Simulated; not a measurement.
Ga$_{4}$N$_{4}$H$_{4}$Cl$_{4}$ (charge −1): geometry relaxation

- system: Ga$_{4}$N$_{4}$H$_{4}$Cl$_{4}$ ((ClGaNH)4 cubane), charge −1, multiplicity 2
- method: UKS PBE-D4/def2-SVP

The geometry: PBE-D4/def2-SVP start. Figures and captions count atoms from 1; the log counts them from 0 in places.

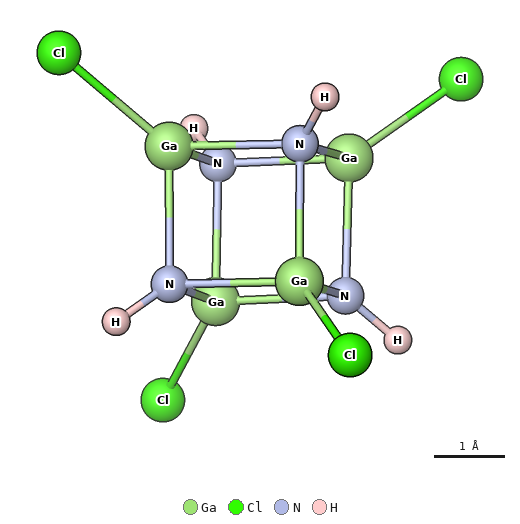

*The starting structure (ball-and-stick view, seen at a tilt). Sticks mark near contacts.*

Bond lengths as drawn: Cl–Ga 2.16 Å, Ga–N 1.99 Å and H–N 1.03 Å.

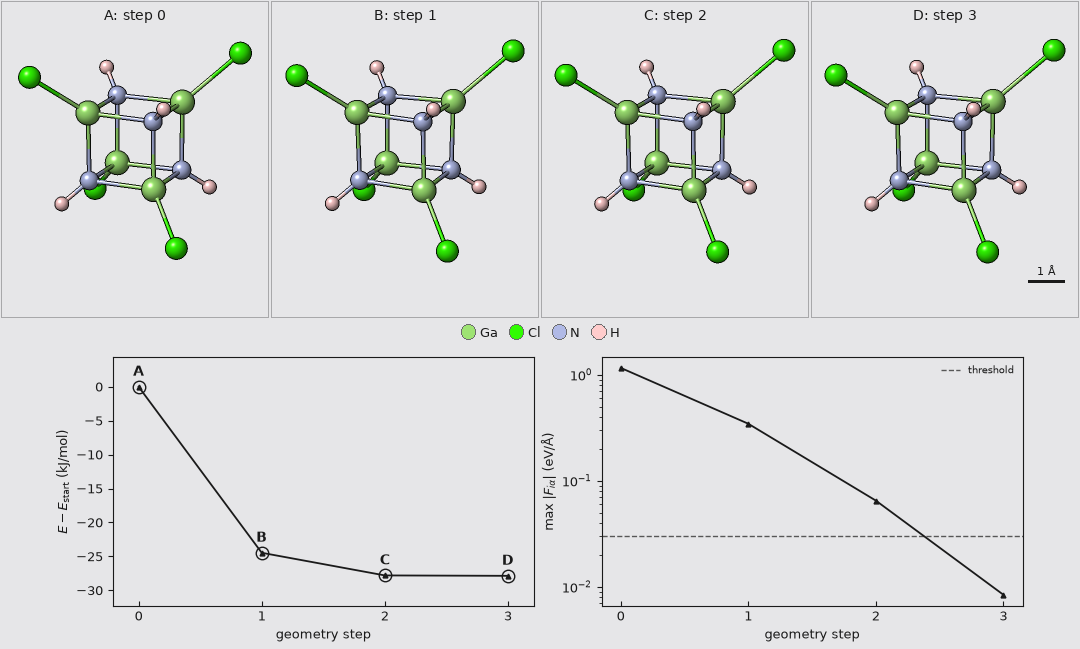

*Frames of the relaxation (ball-and-stick view, seen at a tilt) above the curves, on which the letters mark them (the first geometry is step 0 here and step 1 in the log).*

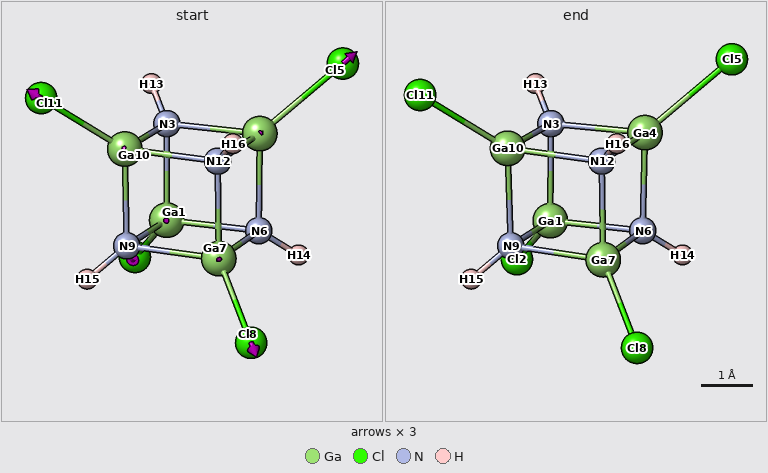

*Before (left) and after (right) the relaxation, at one scale (ball-and-stick view, seen at a tilt). The pink arrows give the displacements, magnified 3 times.*

The largest moves after the best rigid fit, 0.13 Å, are those of Cl2, Cl5, Cl8 and Cl11. By element the largest moves are Cl 0.13 Å, Ga 0.03 Å. N and H stay in place. Among the contacts that change: Ga10–Cl11 2.156 → 2.256 Å, Ga10–N12 1.994 → 2.011 Å. After 3 geometry steps the energy has fallen by 27.9 kJ/mol. The largest force component goes from 1.2 to 0.0084 eV/Å. (Atoms are counted from 1 in the order of the input.)

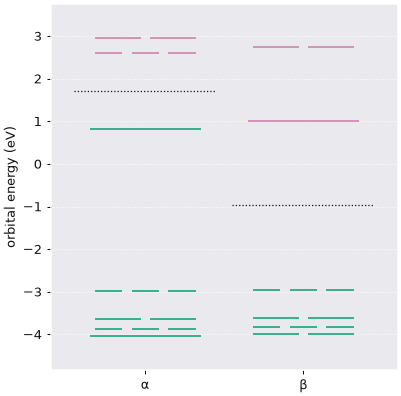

*Orbital energies near the frontier for α and β spins; the dotted line parts filled from empty levels, and levels within 0.02 eV of each other stand side by side.*

α: highest filled 0.81 eV, lowest empty 2.60 eV, 1.79 eV apart; β: highest filled −2.95 eV, lowest empty 1.01 eV, 3.96 eV apart.

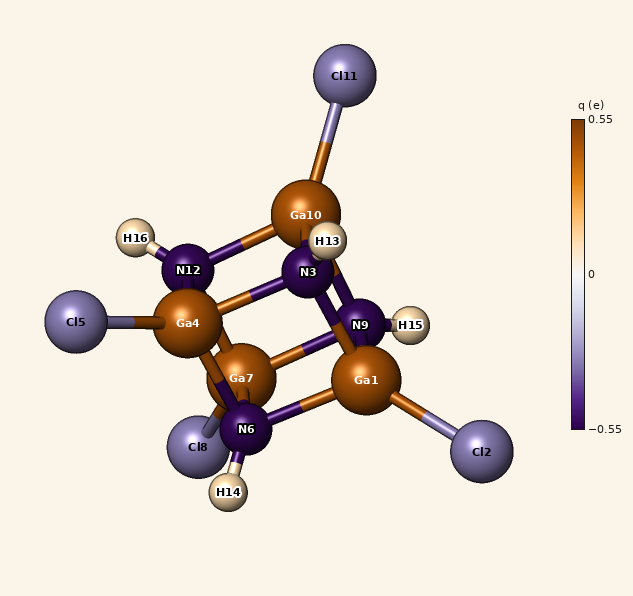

*Mulliken charges, as the colour of each atom (ball-and-stick view, seen at a tilt; atoms are numbered from 1 in the order of the input).*

By element: Ga +0.46, Cl −0.31, N −0.53 and H +0.12 e.

The input and output of the run follow.

Input file
```yaml
crystal:
  periodic: [false, false, false]
  atoms:
    - {symbol: Ga, position_ang: [-1.153018, 1.252211, -0.388423]}
    - {symbol: Cl, position_ang: [-2.577010, 2.798669, -0.868550]}
    - {symbol: N, position_ang: [0.789124, 1.513787, -0.020349]}
    - {symbol: Ga, position_ang: [1.265388, -0.019426, -1.202864]}
    - {symbol: Cl, position_ang: [2.828425, -0.043613, -2.688170]}
    - {symbol: N, position_ang: [-0.679169, -0.308430, -1.535671]}
    - {symbol: Ga, position_ang: [-0.807016, -1.548140, 0.020813]}
    - {symbol: Cl, position_ang: [-1.803891, -3.460049, 0.046507]}
    - {symbol: N, position_ang: [-1.237347, 0.019016, 1.176086]}
    - {symbol: Ga, position_ang: [0.694708, 0.315319, 1.570489]}
    - {symbol: Cl, position_ang: [1.552135, 0.705201, 3.510238]}
    - {symbol: N, position_ang: [1.127475, -1.224441, 0.379980]}
    - {symbol: H, position_ang: [1.263304, 2.423370, -0.032570]}
    - {symbol: H, position_ang: [-1.087320, -0.493670, -2.458404]}
    - {symbol: H, position_ang: [-1.980788, 0.030353, 1.882842]}
    - {symbol: H, position_ang: [1.805009, -1.960160, 0.608026]}
basis:
  gaussian: {orbitals: def2-SVP}
total_charge: -1
magnetization: {spin_polarized: true, initial_magnetization: 1}
hamiltonian: {xc: pbe, dispersion: d4}
scf: {lower_state_search: "off"}
output: {orbitals: {seedname: orbitals}}
relax: {f_tol: 0.03, max_steps: 70}
```

Launched with:
```bash
dft run in.yaml --threads 2 --pin off --events-out ev --progress --plain --max-ram 32768MiB --backend cuda --devices 0, --max-vram 18GiB
```

The program's output
```
Functional definition: PBE
  name "PBE"
  cite "Perdew, Burke & Ernzerhof, Phys. Rev. Lett. 77, 3865 (1996) doi:10.1103/PhysRevLett.77.3865"
  parent pbe
  parameter kappa = 0.804
  parameter beta = 0.06672455060314922
  exchange = pbe_x(kappa = kappa, mu = beta*pi^2/3)
  correlation = pbe_c(beta = beta)
these checks for a lower state are left out or cut short: stability, starts, cluster_reference, orbital_swaps, neighbouring_geometries, increment
3120 factors; their error is unknown
mean field evaluation 1: about -265507.2871 eV, gradient 8.9e1 eV
mean field evaluation 2: about -265360.5645 eV, gradient 1.9e2 eV
mean field evaluation 4: about -265534.4048 eV, gradient 1.8e1 eV
mean field evaluation 8: about -265535.7490 eV, gradient 2.2e-1 eV
mean field evaluation 16: about -265535.5784 eV, gradient 5.2e-4 eV
mean field -265535.57837286 eV, -9758.2525187231 hartree, gradient 2.2e-6 eV, S^2 0.750705; 0 other end points of the search recorded, 0 dependent functions left out
the calculation of the forces begins
reference -265535.57843542 eV, -9758.2525210223 hartree; 113, 112 occupied and 163, 164 virtual orbitals, 3120 factors
relax step   1: F+E_penalty+E_count = -265536.70440342 eV  Δ(F+E_penalty+E_count) = +0.000e0 eV  max|allowed force component| = 1.161e0 eV/Å  Δτ_max = 0.0000 Å  (20 SCF iters, accepted)
these checks for a lower state are left out or cut short: stability, starts, cluster_reference, orbital_swaps, neighbouring_geometries, increment
3120 factors; their error is unknown
mean field -265535.86164890 eV, -9758.2629289256 hartree, gradient 4.7e-6 eV, S^2 0.750838; 0 other end points of the search recorded, 0 dependent functions left out
the calculation of the forces begins
reference -265535.86171250 eV, -9758.2629312628 hartree; 113, 112 occupied and 163, 164 virtual orbitals, 3120 factors
relax step   2: F+E_penalty+E_count = -265536.95792463 eV  Δ(F+E_penalty+E_count) = -2.535e-1 eV  max|allowed force component| = 3.451e-1 eV/Å  Δτ_max = 0.1010 Å  (21 SCF iters, accepted)
these checks for a lower state are left out or cut short: stability, starts, cluster_reference, orbital_swaps, neighbouring_geometries, increment
3120 factors; their error is unknown
mean field evaluation 32: about -265536.0726 eV, gradient 4.4e0 eV
mean field -265535.90557132 eV, -9758.2645430448 hartree, gradient 2.8e-6 eV, S^2 0.750842; 0 other end points of the search recorded, 0 dependent functions left out
the calculation of the forces begins
reference -265535.90563468 eV, -9758.2645453732 hartree; 113, 112 occupied and 163, 164 virtual orbitals, 3120 factors
relax step   3: F+E_penalty+E_count = -265536.99251194 eV  Δ(F+E_penalty+E_count) = -3.459e-2 eV  max|allowed force component| = 6.507e-2 eV/Å  Δτ_max = 0.0260 Å  (20 SCF iters, accepted)
these checks for a lower state are left out or cut short: stability, starts, cluster_reference, orbital_swaps, neighbouring_geometries, increment
3120 factors; their error is unknown
mean field -265535.90664130 eV, -9758.2645823657 hartree, gradient 2.7e-6 eV, S^2 0.750848; 0 other end points of the search recorded, 0 dependent functions left out
the calculation of the forces begins
reference -265535.90670471 eV, -9758.2645846961 hartree; 113, 112 occupied and 163, 164 virtual orbitals, 3120 factors
relax step   4: F+E_penalty+E_count = -265536.99313166 eV  Δ(F+E_penalty+E_count) = -6.197e-4 eV  max|allowed force component| = 8.421e-3 eV/Å  Δτ_max = 0.0032 Å  (21 SCF iters, accepted)
Total energy: -265536.99319508 eV, -9758.3045124806 hartree
Atom 0 at    -1.172815     1.273705    -0.395174 Å, force     0.006272    -0.006847     0.001830 eV/Å
Atom 1 at    -2.662890     2.891897    -0.897417 Å, force    -0.001522     0.001648    -0.000470 eV/Å
Atom 2 at     0.788722     1.512974    -0.020343 Å, force    -0.002555    -0.005036     0.000099 eV/Å
Atom 3 at     1.287191    -0.019799    -1.223474 Å, force    -0.006709    -0.000030     0.006764 eV/Å
Atom 4 at     2.922620    -0.045001    -2.777779 Å, force     0.001624     0.000003    -0.001602 eV/Å
Atom 5 at    -0.678803    -0.308252    -1.534854 Å, force     0.002077     0.001168     0.005131 eV/Å
Atom 6 at    -0.820860    -1.574742     0.021164 Å, force     0.004393     0.008376    -0.000094 eV/Å
Atom 7 at    -1.863966    -3.575322     0.048055 Å, force    -0.001052    -0.002036     0.000030 eV/Å
Atom 8 at    -1.236691     0.019003     1.175475 Å, force     0.004225    -0.000143    -0.003732 eV/Å
Atom 9 at     0.706585     0.320777     1.597474 Å, force    -0.004007    -0.001498    -0.008421 eV/Å
Atom 10 at     1.603897     0.728635     3.627150 Å, force     0.000957     0.000377     0.002053 eV/Å
Atom 11 at     1.126879    -1.223793     0.379724 Å, force    -0.003670     0.004008    -0.001630 eV/Å
Atom 12 at     1.262923     2.422627    -0.032563 Å, force     0.000195     0.000388    -0.000012 eV/Å
Atom 13 at    -1.086961    -0.493555    -2.457652 Å, force    -0.000154    -0.000101    -0.000393 eV/Å
Atom 14 at    -1.980219     0.030414     1.882242 Å, force    -0.000338     0.000031     0.000278 eV/Å
Atom 15 at     1.804397    -1.959570     0.607952 Å, force     0.000265    -0.000309     0.000169 eV/Å
Dipole moment:     0.000052    -0.000033     0.000003 e Å
Checks for a lower state left out: stability, starts, cluster_reference, orbital_swaps, neighbouring_geometries, increment
```

Trajectory as extended XYZ (Å, eV, eV/Å), 4 frames, from step=1 to step=4
```
16
Properties=species:S:1:pos:R:3:forces:R:3 step=1 energy=-265536.70440
Ga   -1.1530    1.2522   -0.3884    0.3290  -0.3574   0.1100
Cl   -2.5770    2.7987   -0.8686   -0.8520   0.9253  -0.2872
N     0.7891    1.5138   -0.0203    0.0390   0.0745  -0.0009
Ga    1.2654   -0.0194   -1.2029   -0.3607   0.0050   0.3442
Cl    2.8284   -0.0436   -2.6882    0.9352  -0.0144  -0.8888
N    -0.6792   -0.3084   -1.5357   -0.0341  -0.0146  -0.0754
Ga   -0.8070   -1.5481    0.0208    0.2308   0.4415  -0.0060
Cl   -1.8039   -3.4600    0.0465   -0.5964  -1.1439   0.0154
N    -1.2373    0.0190    1.1761   -0.0606   0.0007   0.0587
Ga    0.6947    0.3153    1.5705   -0.1985  -0.0896  -0.4480
Cl    1.5521    0.7052    3.5102    0.5131   0.2332   1.1605
N     1.1275   -1.2244    0.3800    0.0556  -0.0603   0.0171
H     1.2633    2.4234   -0.0326   -0.0165  -0.0315   0.0004
H    -1.0873   -0.4937   -2.4584    0.0141   0.0063   0.0320
H    -1.9808    0.0304    1.8828    0.0257  -0.0003  -0.0245
H     1.8050   -1.9602    0.6080   -0.0236   0.0255  -0.0076
16
Properties=species:S:1:pos:R:3:forces:R:3 step=2 energy=-265536.95792
Ga   -1.1752    1.2763   -0.3959    0.2536  -0.2755   0.0848
Cl   -2.6437    2.8711   -0.8910   -0.2361   0.2564  -0.0795
N     0.7811    1.4984   -0.0201    0.1534   0.2939  -0.0038
Ga    1.2897   -0.0198   -1.2259   -0.2780   0.0039   0.2652
Cl    2.9016   -0.0447   -2.7578    0.2591  -0.0040  -0.2463
N    -0.6722   -0.3053   -1.5200   -0.1324  -0.0595  -0.2981
Ga   -0.8225   -1.5779    0.0212    0.1776   0.3403  -0.0046
Cl   -1.8506   -3.5496    0.0477   -0.1652  -0.3169   0.0043
N    -1.2248    0.0188    1.1641   -0.2400   0.0035   0.2289
Ga    0.7080    0.3214    1.6007   -0.1532  -0.0689  -0.3451
Cl    1.5923    0.7234    3.6011    0.1422   0.0646   0.3215
N     1.1160   -1.2120    0.3761    0.2190  -0.2378   0.0727
H     1.2550    2.4074   -0.0324    0.0185   0.0355  -0.0005
H    -1.0802   -0.4904   -2.4422   -0.0159  -0.0073  -0.0360
H    -1.9678    0.0302    1.8705   -0.0290   0.0005   0.0275
H     1.7931   -1.9473    0.6041    0.0263  -0.0287   0.0091
16
Properties=species:S:1:pos:R:3:forces:R:3 step=3 energy=-265536.99251
Ga   -1.1718    1.2726   -0.3948   -0.0031   0.0033  -0.0014
Cl   -2.6609    2.8897   -0.8968   -0.0123   0.0134  -0.0041
N     0.7902    1.5158   -0.0204   -0.0333  -0.0641   0.0009
Ga    1.2860   -0.0198   -1.2224    0.0036  -0.0003  -0.0029
Cl    2.9205   -0.0450   -2.7757    0.0135  -0.0002  -0.0129
N    -0.6801   -0.3088   -1.5377    0.0285   0.0133   0.0651
Ga   -0.8201   -1.5734    0.0211   -0.0021  -0.0042   0.0001
Cl   -1.8626   -3.5727    0.0480   -0.0086  -0.0165   0.0002
N    -1.2390    0.0190    1.1777    0.0526  -0.0009  -0.0495
Ga    0.7060    0.3205    1.5961    0.0015   0.0012   0.0044
Cl    1.6027    0.7281    3.6245    0.0075   0.0033   0.0168
N     1.1290   -1.2261    0.3804   -0.0476   0.0518  -0.0167
H     1.2644    2.4254   -0.0326   -0.0012  -0.0023   0.0000
H    -1.0882   -0.4941   -2.4605    0.0010   0.0004   0.0023
H    -1.9825    0.0304    1.8844    0.0018   0.0000  -0.0018
H     1.8065   -1.9618    0.6086   -0.0017   0.0018  -0.0005
16
Properties=species:S:1:pos:R:3:forces:R:3 step=4 energy=-265536.99313
Ga   -1.1728    1.2737   -0.3952    0.0063  -0.0068   0.0018
Cl   -2.6629    2.8919   -0.8974   -0.0015   0.0016  -0.0005
N     0.7887    1.5130   -0.0203   -0.0026  -0.0050   0.0001
Ga    1.2872   -0.0198   -1.2235   -0.0067   0.0000   0.0068
Cl    2.9226   -0.0450   -2.7778    0.0016   0.0000  -0.0016
N    -0.6788   -0.3083   -1.5349    0.0021   0.0012   0.0051
Ga   -0.8209   -1.5747    0.0212    0.0044   0.0084  -0.0001
Cl   -1.8640   -3.5753    0.0481   -0.0011  -0.0020   0.0000
N    -1.2367    0.0190    1.1755    0.0042  -0.0001  -0.0037
Ga    0.7066    0.3208    1.5975   -0.0040  -0.0015  -0.0084
Cl    1.6039    0.7286    3.6271    0.0010   0.0004   0.0021
N     1.1269   -1.2238    0.3797   -0.0037   0.0040  -0.0016
H     1.2629    2.4226   -0.0326    0.0002   0.0004   0.0000
H    -1.0870   -0.4936   -2.4577   -0.0002  -0.0001  -0.0004
H    -1.9802    0.0304    1.8822   -0.0003   0.0000   0.0003
H     1.8044   -1.9596    0.6080    0.0003  -0.0003   0.0002
```

Summary

| quantity | value |
| --- | --- |
| outcome | converged |
| total energy | −265536.9932 eV |
| mean-field energy | −265535.9067 eV |
| dispersion energy | −1.0865 eV |
| ⟨S²⟩ | 0.751 |
| HOMO (either spin) | 0.81 eV |
| LUMO (either spin) | 1.01 eV |
| largest force (length of the vector) at the end | 0.010 eV/Å |
| hardware | 2 CPU threads and a GPU, shared host |
| wall time | 15 s (CPU time 15 s) |
| peak memory | 0.94 GiB |

Remarks

The highest filled orbital lies above zero: either the extra electron isn't bound at this level, or the self-interaction error of the functional lifts the level.

Hardware: one NVIDIA H100 GPU, with 2 threads of AMD EPYC 7R13. The machine and GPU were shared with other jobs. The program was a development build.
